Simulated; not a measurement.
# The cluster Nb2O4−: structure and electronic state

Aim: characterise the cluster Nb2O4− as a doublet: its structure, frontier levels and distribution of charge and spin.

Computed with an electronic-structure code, Gaussian basis. Level: UKS PBE0-D4/def2-TZVPD.

The runs, in order: a search for the lowest solution at PBE-D4/def2-SVP; a single point at PBE0-D4/def2-TZVPD.

7 further runs of the same task are left out: 7 set aside as unsound or not needed. Runs told in other sessions of the task aren't counted.

### Step 1. The geometry

The doublet was relaxed beforehand with PBE0-D4/def2-SVPD. At that level it is the lowest of the isomers that a small search found.

6 atoms, charge -1, spin multiplicity 2.

Atoms are counted from 1 here; the program's logs count them from 0.

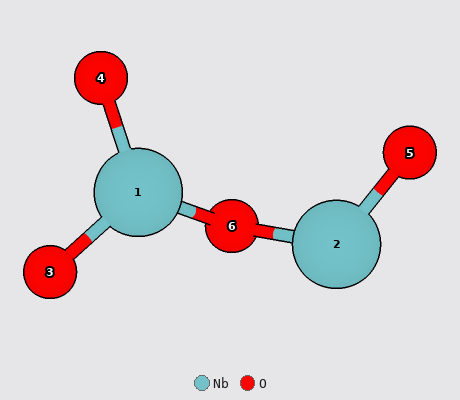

The structure; niobium teal, oxygen red; atoms are numbered from 1 in the order of the file.

Nb takes a core potential in the def2 sets. No spin-orbit coupling is included. The ion is computed in the gas phase, without counter-ions or solvent.

Bonds by kind at the end (by distance):

```csv
bond,count,shortest (Å),longest (Å)
Nb–O,5,1.716,1.993
```

### Step 2. Searching for the lowest solution, PBE-D4/def2-SVP

start.molden holds the orbitals of an earlier run on this state, given as this run's starting guess.

File in.yaml:

```yaml
crystal:
  periodic: [false, false, false]
  atoms:
    - {symbol: Nb, position_ang: [-0.301541, 0.309634, 0.979186]}
    - {symbol: Nb, position_ang: [1.124295, -0.791794, -1.378643]}
    - {symbol: O, position_ang: [0.164169, -0.021406, 2.628773]}
    - {symbol: O, position_ang: [-1.471542, 1.597999, 0.863615]}
    - {symbol: O, position_ang: [0.859552, 0.129570, -2.802130]}
    - {symbol: O, position_ang: [-0.374932, -1.224003, -0.290812]}
basis:
  gaussian: {orbitals: def2-SVP, initial_orbitals: start.molden}
total_charge: -1
magnetization: {spin_polarized: true, initial_magnetization: 1}
hamiltonian: {xc: pbe, dispersion: d4}
output: {orbitals: {seedname: orbitals}}
```

On the command line:

```bash
$ dft run in.yaml --threads 4 --pin off --events-out ev --progress --plain --max-ram 4787MiB
```

Output:

```text
Functional definition: PBE
  name "PBE"
  cite "Perdew, Burke & Ernzerhof, Phys. Rev. Lett. 77, 3865 (1996) doi:10.1103/PhysRevLett.77.3865"
  parent pbe
  parameter kappa = 0.804
  parameter beta = 0.06672455060314922
  exchange = pbe_x(kappa = kappa, mu = beta*pi^2/3)
  correlation = pbe_c(beta = beta)
1126 factors; their error is unknown
mean field evaluation 1: about -11211.0840 eV, gradient 1.7e2 eV
mean field evaluation 2: about -11239.2667 eV, gradient 3.5e1 eV
mean field evaluation 4: about -11275.1986 eV, gradient 1.3e1 eV
mean field evaluation 8: about -11283.1557 eV, gradient 2.7e0 eV
mean field evaluation 16: about -11283.1851 eV, gradient 2.4e-5 eV
mean field evaluation 32: about -11210.0002 eV, gradient 9.7e1 eV
mean field evaluation 64: about -11283.0996 eV, gradient 2.1e0 eV
mean field evaluation 96: about -11283.1012 eV, gradient 1.0e0 eV
mean field -11283.18511534 eV, -414.6494049712 hartree, gradient 5.6e-6 eV, S^2 0.823960; 11 other end points of the search recorded, 0 dependent functions left out
reference -11283.18516854 eV, -414.6494069262 hartree; 30, 29 occupied and 88, 89 virtual orbitals, 1126 factors
Total energy: -11283.40428330 eV, -414.6574592450 hartree
```

It took 12 s on 4 threads of Intel Xeon at 2.60GHz, shared host.

Report: HOMO -0.04 eV, LUMO 0.40 eV (over both spins); ⟨S²⟩ 0.824 (pure: 0.75).

### Step 3. Single point, PBE0-D4/def2-TZVPD

in.yaml: that of step 2 with these lines changed.

```diff
@@ -10,6 +10,7 @@
 basis:
-  gaussian: {orbitals: def2-SVP, initial_orbitals: start.molden}
+  gaussian: {orbitals: def2-TZVPD, initial_orbitals: start.molden}
 total_charge: -1
 magnetization: {spin_polarized: true, initial_magnetization: 1}
-hamiltonian: {xc: pbe, dispersion: d4}
+hamiltonian: {xc: pbe0, dispersion: d4}
+scf: {omitted_lower_state_checks: [starts]}
 output: {orbitals: {seedname: orbitals}}
```

Launched as before.

Output:

```text
Functional definition: PBE0
  name "PBE0"
  cite "Adamo & Barone, J. Chem. Phys. 110, 6158 (1999) doi:10.1063/1.478522"
  cite "Perdew, Burke & Ernzerhof, Phys. Rev. Lett. 77, 3865 (1996) doi:10.1103/PhysRevLett.77.3865"
  parent pbe
  parameter a = 0.25
  parameter kappa = 0.804
  parameter beta = 0.06672455060314922
  exchange = (1 - a)*pbe_x(kappa = kappa, mu = beta*pi^2/3) + a*exact_x
  correlation = pbe_c(beta = beta)
these checks for a lower state are left out or cut short: starts
1478 factors; their error is unknown
mean field evaluation 1: about -11285.9606 eV, gradient 1.3e2 eV
mean field evaluation 2: about -11290.1514 eV, gradient 4.7e0 eV
mean field evaluation 4: about -11290.4249 eV, gradient 1.9e-1 eV
mean field evaluation 8: about -11290.4954 eV, gradient 5.7e-3 eV
mean field -11290.49544297 eV, -414.9180545566 hartree, gradient 7.8e-6 eV, S^2 0.979569; 0 other end points of the search recorded, 0 dependent functions left out
reference -11290.49548665 eV, -414.9180561616 hartree; 30, 29 occupied and 210, 211 virtual orbitals, 1478 factors
Total energy: -11290.68472498 eV, -414.9250105419 hartree
Checks for a lower state left out: starts
```

Wall time 16 s (4 threads of Intel Xeon at 2.60GHz, shared host); peak memory 1.3 GiB.

HOMO -1.52 eV, LUMO 0.98 eV (over both spins); ⟨S²⟩ 0.980 (pure: 0.75). Doubts: spin contamination.

Mulliken charges, from this run's orbitals:

```csv
atom,value (e)
Nb1,1.74
Nb2,0.87
O3,-0.94
O4,-0.93
O5,-0.81
O6,-0.93
```

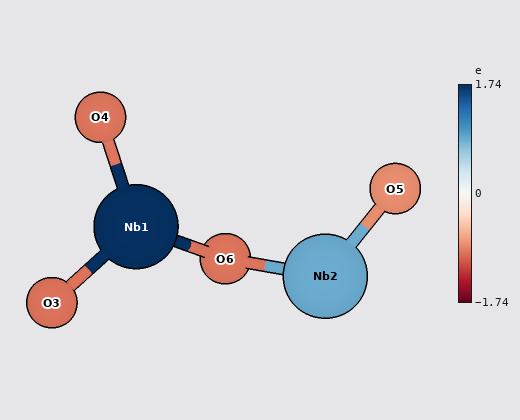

Mulliken charges, from this run's orbitals, as colours on the atoms.

Mulliken spin populations:

```csv
atom,value (e)
Nb1,-0.38
Nb2,1.47
O3,-0.02
O4,-0.03
O5,-0.06
O6,0.02
```

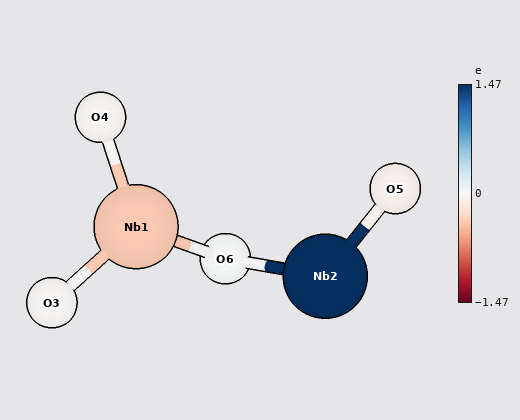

Mulliken spin populations, as colours on the atoms.

Largest Mayer bond orders: Nb2–O5 1.85; Nb1–O3 1.59; Nb1–O4 1.58; Nb1–Nb2 0.82; Nb2–O6 0.62; Nb1–O6 0.34.

### Step 4. Summary of results

| quantity | value |
| --- | --- |
| point group | C1 |
| commonest bond | Nb–O, 5 of mean length 1.820 Å |
| HOMO, LUMO at PBE0-D4/def2-TZVPD (over both spins) | -1.52, 0.98 eV |
| ⟨S²⟩ | 0.980 |

No usable vibrations, so a minimum isn't proven. Doubts on the single point: spin contamination. Whether this spin is the lowest isn't tested here.
